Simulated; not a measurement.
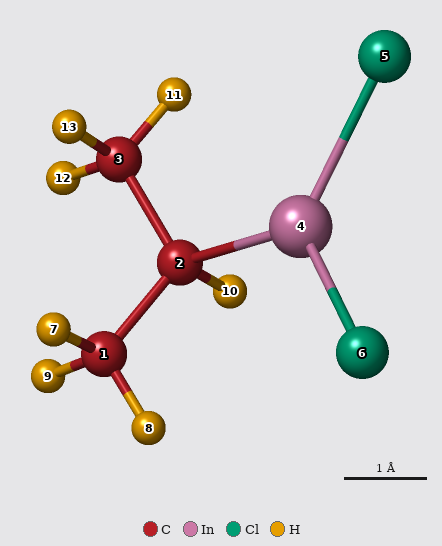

**Figure 1.** The structure as given in the input (ball-and-stick view, seen at a tilt; atoms are numbered from 1 in the order of the input). Sticks mark near contacts.

**C3H7Cl2In: molecular dynamics (part 1 of 3)**

- system: C3H7Cl2In
- method: RKS revPBE-d4/def2-SVP

The geometry comes from this level: PBE0-D4/def2-TZVP. Figures and captions count atoms from 1; the log counts them from 0 in places.

**Input file**
```yaml
crystal:
  periodic: [false, false, false]
  atoms:
    - {symbol: C, position_ang: [0.327383, -1.409153, 0.498793]}
    - {symbol: C, position_ang: [0.431448, 0.075885, 0.192118]}
    - {symbol: C, position_ang: [0.795040, 0.362474, -1.255653]}
    - {symbol: In, position_ang: [-1.386721, 1.107846, 0.748758]}
    - {symbol: Cl, position_ang: [-2.133779, 3.075107, -0.254973]}
    - {symbol: Cl, position_ang: [-2.844615, 0.385436, 2.418374]}
    - {symbol: H, position_ang: [-0.425519, -1.900632, -0.123155]}
    - {symbol: H, position_ang: [0.073723, -1.605016, 1.542539]}
    - {symbol: H, position_ang: [1.285528, -1.899953, 0.290900]}
    - {symbol: H, position_ang: [1.179685, 0.530226, 0.850283]}
    - {symbol: H, position_ang: [0.876171, 1.431234, -1.463778]}
    - {symbol: H, position_ang: [1.760934, -0.097997, -1.494764]}
    - {symbol: H, position_ang: [0.060713, -0.055458, -1.949450]}
basis:
  gaussian: {orbitals: def2-SVP}
hamiltonian: {xc: {name: revPBE}, dispersion: d4}
md: {timestep: 2 fs, n_steps: 30, ensemble: nve, temperature: 500, initial_velocities: maxwell_boltzmann, seed: 51}
```

Machine: 4 threads of Arm Neoverse V2, 23 GiB of memory available, shared host.

Command:
```bash
dft run in.yaml --threads 4 --pin off --events-out ev --progress --plain --max-ram 11315MiB
```

**What the program printed**
```
Functional definition: revPBE
  name "revPBE"
  cite "Zhang & Yang, Phys. Rev. Lett. 80, 890 (1998) doi:10.1103/PhysRevLett.80.890"
  cite "Perdew, Burke & Ernzerhof, Phys. Rev. Lett. 77, 3865 (1996) doi:10.1103/PhysRevLett.77.3865"
  parameter kappa = 1.245
  parameter beta = 0.06672455060314922
  exchange = pbe_x(kappa = kappa, mu = beta*pi^2/3)
  correlation = pbe_c(beta = beta)
1586 factors; their error is unknown
mean field evaluation 1: about -33419.0619 eV, gradient 7.1e1 eV
mean field evaluation 2: about -33324.9207 eV, gradient 1.6e2 eV
mean field evaluation 4: about -33432.1518 eV, gradient 1.5e1 eV
mean field evaluation 8: about -33432.7694 eV, gradient 8.1e-2 eV
mean field evaluation 16: about -33432.6948 eV, gradient 1.2e-4 eV
mean field -33432.69475620 eV, -1228.6288707958 hartree, gradient 4.9e-5 eV, S^2 0.000000; 0 other end points of the search recorded, 0 dependent functions left out
the calculation of the forces begins
reference -33432.69481692 eV, -1228.6288730275 hartree; 40, 40 occupied and 99, 99 virtual orbitals, 1586 factors
md step     0: t =     0.00 fs  T =   500.0 K  F+E_penalty+E_count = -33433.57946860 eV  E_kin = 0.710930 eV  conserved = -33432.86853860 eV  (29 SCF iters)
these checks for a lower state are left out or cut short: starts, cluster_reference, orbital_swaps, neighbouring_geometries, increment
1586 factors; their error is unknown
mean field -33432.58341755 eV, -1228.6247791760 hartree, gradient 2.6e-5 eV, S^2 0.000000; 0 other end points of the search recorded, 0 dependent functions left out
the calculation of the forces begins
reference -33432.58347800 eV, -1228.6247813975 hartree; 40, 40 occupied and 99, 99 virtual orbitals, 1586 factors
md step     1: t =     2.00 fs  T =   430.7 K  F+E_penalty+E_count = -33433.47025594 eV  E_kin = 0.612413 eV  conserved = -33432.85784258 eV  (29 SCF iters, 7 dispersion substeps)
[... from here on the SCF iterations and repeated set-up lines of each step are left out, up to the last step ...]
md step     2: t =     4.00 fs  T =   285.3 K  F+E_penalty+E_count = -33433.24014130 eV  E_kin = 0.405632 eV  conserved = -33432.83450910 eV  (31 SCF iters, 7 dispersion substeps)
md step     3: t =     6.00 fs  T =   248.4 K  F+E_penalty+E_count = -33433.20528007 eV  E_kin = 0.353204 eV  conserved = -33432.85207608 eV  (31 SCF iters, 7 dispersion substeps)
md step     4: t =     8.00 fs  T =   225.4 K  F+E_penalty+E_count = -33433.16261634 eV  E_kin = 0.320536 eV  conserved = -33432.84208053 eV  (30 SCF iters, 7 dispersion substeps)
md step     5: t =    10.00 fs  T =   283.8 K  F+E_penalty+E_count = -33433.24977193 eV  E_kin = 0.403478 eV  conserved = -33432.84629366 eV  (30 SCF iters, 7 dispersion substeps)
md step     6: t =    12.00 fs  T =   380.6 K  F+E_penalty+E_count = -33433.40881866 eV  E_kin = 0.541209 eV  conserved = -33432.86760986 eV  (29 SCF iters, 7 dispersion substeps)
md step     7: t =    14.00 fs  T =   349.2 K  F+E_penalty+E_count = -33433.34133929 eV  E_kin = 0.496553 eV  conserved = -33432.84478636 eV  (30 SCF iters, 7 dispersion substeps)
md step     8: t =    16.00 fs  T =   344.0 K  F+E_penalty+E_count = -33433.33761432 eV  E_kin = 0.489119 eV  conserved = -33432.84849504 eV  (31 SCF iters, 7 dispersion substeps)
md step     9: t =    18.00 fs  T =   335.8 K  F+E_penalty+E_count = -33433.34205677 eV  E_kin = 0.477519 eV  conserved = -33432.86453823 eV  (31 SCF iters, 7 dispersion substeps)
md step    10: t =    20.00 fs  T =   280.8 K  F+E_penalty+E_count = -33433.23137688 eV  E_kin = 0.399305 eV  conserved = -33432.83207146 eV  (32 SCF iters, 7 dispersion substeps)
md step    11: t =    22.00 fs  T =   314.8 K  F+E_penalty+E_count = -33433.30950874 eV  E_kin = 0.447585 eV  conserved = -33432.86192398 eV  (32 SCF iters, 7 dispersion substeps)
md step    12: t =    24.00 fs  T =   280.8 K  F+E_penalty+E_count = -33433.24774339 eV  E_kin = 0.399260 eV  conserved = -33432.84848296 eV  (32 SCF iters, 7 dispersion substeps)
md step    13: t =    26.00 fs  T =   254.0 K  F+E_penalty+E_count = -33433.19886913 eV  E_kin = 0.361149 eV  conserved = -33432.83771991 eV  (32 SCF iters, 7 dispersion substeps)
md step    14: t =    28.00 fs  T =   295.0 K  F+E_penalty+E_count = -33433.28453497 eV  E_kin = 0.419514 eV  conserved = -33432.86502119 eV  (32 SCF iters, 7 dispersion substeps)
md step    15: t =    30.00 fs  T =   275.1 K  F+E_penalty+E_count = -33433.22302945 eV  E_kin = 0.391189 eV  conserved = -33432.83184062 eV  (32 SCF iters, 7 dispersion substeps)
md step    16: t =    32.00 fs  T =   335.7 K  F+E_penalty+E_count = -33433.33339635 eV  E_kin = 0.477255 eV  conserved = -33432.85614163 eV  (32 SCF iters, 7 dispersion substeps)
md step    17: t =    34.00 fs  T =   366.1 K  F+E_penalty+E_count = -33433.38002365 eV  E_kin = 0.520484 eV  conserved = -33432.85953974 eV  (32 SCF iters, 7 dispersion substeps)
md step    18: t =    36.00 fs  T =   321.8 K  F+E_penalty+E_count = -33433.29702636 eV  E_kin = 0.457625 eV  conserved = -33432.83940116 eV  (33 SCF iters, 7 dispersion substeps)
md step    19: t =    38.00 fs  T =   330.7 K  F+E_penalty+E_count = -33433.32992973 eV  E_kin = 0.470175 eV  conserved = -33432.85975438 eV  (32 SCF iters, 7 dispersion substeps)
md step    20: t =    40.00 fs  T =   272.2 K  F+E_penalty+E_count = -33433.23612920 eV  E_kin = 0.386995 eV  conserved = -33432.84913418 eV  (31 SCF iters, 7 dispersion substeps)
md step    21: t =    42.00 fs  T =   220.6 K  F+E_penalty+E_count = -33433.15378191 eV  E_kin = 0.313721 eV  conserved = -33432.84006095 eV  (32 SCF iters, 7 dispersion substeps)
md step    22: t =    44.00 fs  T =   253.7 K  F+E_penalty+E_count = -33433.22017475 eV  E_kin = 0.360792 eV  conserved = -33432.85938299 eV  (32 SCF iters, 7 dispersion substeps)
md step    23: t =    46.00 fs  T =   244.4 K  F+E_penalty+E_count = -33433.19056095 eV  E_kin = 0.347479 eV  conserved = -33432.84308196 eV  (32 SCF iters, 7 dispersion substeps)
md step    24: t =    48.00 fs  T =   275.4 K  F+E_penalty+E_count = -33433.24300137 eV  E_kin = 0.391532 eV  conserved = -33432.85146920 eV  (32 SCF iters, 7 dispersion substeps)
md step    25: t =    50.00 fs  T =   283.4 K  F+E_penalty+E_count = -33433.26380474 eV  E_kin = 0.402920 eV  conserved = -33432.86088502 eV  (32 SCF iters, 7 dispersion substeps)
md step    26: t =    52.00 fs  T =   239.5 K  F+E_penalty+E_count = -33433.18382655 eV  E_kin = 0.340600 eV  conserved = -33432.84322679 eV  (31 SCF iters, 7 dispersion substeps)
md step    27: t =    54.00 fs  T =   243.9 K  F+E_penalty+E_count = -33433.20298423 eV  E_kin = 0.346753 eV  conserved = -33432.85623124 eV  (32 SCF iters, 7 dispersion substeps)
md step    28: t =    56.00 fs  T =   219.6 K  F+E_penalty+E_count = -33433.15914110 eV  E_kin = 0.312200 eV  conserved = -33432.84694075 eV  (32 SCF iters, 7 dispersion substeps)
md step    29: t =    58.00 fs  T =   230.8 K  F+E_penalty+E_count = -33433.17191418 eV  E_kin = 0.328114 eV  conserved = -33432.84380060 eV  (31 SCF iters, 7 dispersion substeps)
these checks for a lower state are left out or cut short: starts, cluster_reference, orbital_swaps, neighbouring_geometries, increment
1586 factors; their error is unknown
mean field -33432.40597493 eV, -1228.6182582800 hartree, gradient 1.0e-5 eV, S^2 0.000000; 0 other end points of the search recorded, 0 dependent functions left out
the calculation of the forces begins
reference -33432.40603547 eV, -1228.6182605047 hartree; 40, 40 occupied and 99, 99 virtual orbitals, 1586 factors
1586 factors; their error is unknown
mean field evaluation 256: about -33320.9593 eV, gradient 1.6e2 eV
mean field -33432.40597493 eV, -1228.6182582800 hartree, gradient 2.1e-5 eV, S^2 0.000000; 1 other end points of the search recorded, 0 dependent functions left out
the calculation of the forces begins
reference -33432.40603547 eV, -1228.6182605047 hartree; 40, 40 occupied and 99, 99 virtual orbitals, 1586 factors
md step    30: t =    60.00 fs  T =   267.1 K  F+E_penalty+E_count = -33433.24868220 eV  E_kin = 0.379757 eV  conserved = -33432.86892518 eV  (32 SCF iters, 7 dispersion substeps)
```

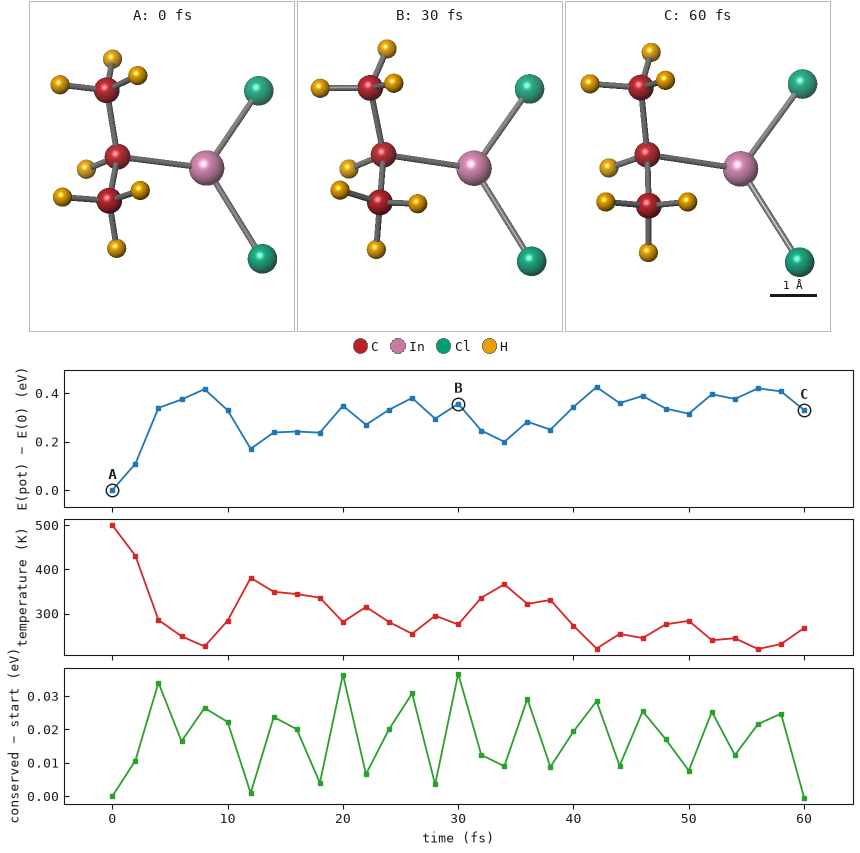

**Figure 2.** Frames of the molecular dynamics (ball-and-stick, seen at a tilt) above the curves, on which the letters mark them. The trajectory kept here has 31 frames over 60 fs. The temperature starts at 500 K, ranges from 220 to 500 K and averages 274 K over the second half. The potential energy ends 0.331 eV above its first value. The conserved quantity stays within 0.037 eV. After an unweighted best fit of the last frame on the first, the root-mean-square displacement is 0.23 Å.

```
Total energy: -33433.24874274 eV, -1228.6492294256 hartree
Atom 0 at     0.206533    -1.490957     0.589477 Å, force     0.014432     0.027064    -0.561676 eV/Å
Atom 1 at     0.542973    -0.040727     0.109614 Å, force    -1.424053    -0.863704    -0.297682 eV/Å
Atom 2 at     0.785742     0.138598    -1.422540 Å, force     0.838321    -0.454307     0.899118 eV/Å
Atom 3 at    -1.321691     1.206245     0.827219 Å, force    -0.111716     0.108370    -0.499127 eV/Å
Atom 4 at    -2.265211     3.185883    -0.401655 Å, force     0.423406    -0.813457     0.566071 eV/Å
Atom 5 at    -2.913030     0.139048     2.369932 Å, force     0.434499     0.337082    -0.369413 eV/Å
Atom 6 at    -0.729552    -1.928878     0.143846 Å, force     0.352017     0.301594     0.240559 eV/Å
Atom 7 at     0.153064    -1.565886     1.701207 Å, force    -0.129788     0.103467    -0.270728 eV/Å
Atom 8 at     1.045162    -2.163830     0.274203 Å, force    -0.117445     0.094202     0.004005 eV/Å
Atom 9 at     1.425218     0.211566     0.687722 Å, force     0.482555     0.934106     0.387536 eV/Å
Atom 10 at     0.780341     1.211430    -1.751351 Å, force    -0.210876    -0.539875     0.018219 eV/Å
Atom 11 at     1.850124    -0.235205    -1.553536 Å, force    -0.603176     0.212548    -0.269350 eV/Å
Atom 12 at     0.129817    -0.533986    -2.033434 Å, force     0.051824     0.552910     0.152469 eV/Å
Dipole moment:     0.937241    -0.461322    -0.176611 e Å
```

**Trajectory as extended XYZ (Å, eV, eV/Å), 31 frames, from step=0 to step=30**
```
13
Properties=species:S:1:pos:R:3:forces:R:3 step=0 time_fs=0.0 energy=-33433.57947 temperature=500.0
C     0.3274   -1.4092    0.4988   -0.0202   0.1738   0.0140
C     0.4314    0.0759    0.1921    0.0111  -0.1852  -0.1857
C     0.7950    0.3625   -1.2557   -0.0600   0.0233   0.1641
In   -1.3867    1.1078    0.7488    0.2985  -0.1508  -0.0738
Cl   -2.1338    3.0751   -0.2550   -0.2354   0.6390  -0.3302
Cl   -2.8446    0.3854    2.4184   -0.4688  -0.2413   0.5452
H    -0.4255   -1.9006   -0.1232   -0.3798  -0.2613  -0.3139
H     0.0737   -1.6050    1.5425   -0.1251  -0.1167   0.5344
H     1.2855   -1.9000    0.2909    0.4726  -0.2593  -0.0988
H     1.1797    0.5302    0.8503    0.3419   0.2689   0.3631
H     0.8762    1.4312   -1.4638    0.0502   0.5448  -0.1215
H     1.7609   -0.0980   -1.4948    0.4817  -0.2236  -0.1344
H     0.0607   -0.0555   -1.9494   -0.3666  -0.2115  -0.3624
13
Properties=species:S:1:pos:R:3:forces:R:3 step=1 time_fs=2.0 energy=-33433.47026 temperature=430.7
C     0.3313   -1.4023    0.4953    0.0105  -0.7162  -0.1463
C     0.4186    0.0819    0.1752    1.4012   0.0906   1.5181
C     0.8047    0.3311   -1.2535   -0.1640   0.7727  -0.4972
In   -1.3854    1.1142    0.7515    0.2366  -0.2903  -0.0498
Cl   -2.1343    3.0682   -0.2552   -0.2697   0.7551  -0.3776
Cl   -2.8458    0.3774    2.4144   -0.4322  -0.2254   0.5275
H    -0.4704   -1.8824   -0.1066    0.0531  -0.0329  -0.1030
H     0.0486   -1.5979    1.5453    0.2417  -0.0837   0.1812
H     1.2902   -1.9539    0.2271   -0.5550   0.4414   0.3400
H     1.1948    0.5783    0.8905   -0.8582  -0.5564  -0.8577
H     0.8047    1.4197   -1.4393    0.3589   0.1967  -0.2075
H     1.8223   -0.0860   -1.4631   -0.3818   0.0135  -0.2089
H     0.0191   -0.0469   -1.9432    0.3588  -0.3650  -0.1187
13
Properties=species:S:1:pos:R:3:forces:R:3 step=2 time_fs=4.0 energy=-33433.24014 temperature=285.3
C     0.3353   -1.3977    0.4913   -0.6654  -1.2084  -0.0081
C     0.4103    0.0882    0.1631    1.6652  -0.2126   2.1327
C     0.8139    0.3022   -1.2530   -0.4578   1.7870  -1.0445
In   -1.3840    1.1204    0.7541    0.1773  -0.4272  -0.0238
Cl   -2.1351    3.0621   -0.2558   -0.3048   0.8619  -0.4224
Cl   -2.8475    0.3690    2.4110   -0.3947  -0.2073   0.5026
H    -0.5133   -1.8654   -0.0941    0.5074   0.1654   0.1249
H     0.0327   -1.5940    1.5551    0.5536  -0.0311  -0.2978
H     1.2736   -1.9909    0.1762   -0.8113   0.7488   0.5792
H     1.1770    0.6050    0.8978   -0.9342  -0.7214  -1.0842
H     0.7469    1.4157   -1.4227    0.6466  -0.4177  -0.2715
H     1.8691   -0.0735   -1.4395   -0.9226   0.1065  -0.2773
H    -0.0089   -0.0522   -1.9415    0.9407  -0.4439   0.0902
```

Time and hardware: the run behind this (13 atoms in its input) took 57 s of wall time on 4 threads of Arm Neoverse V2. The machine was shared, and the program was a development build.
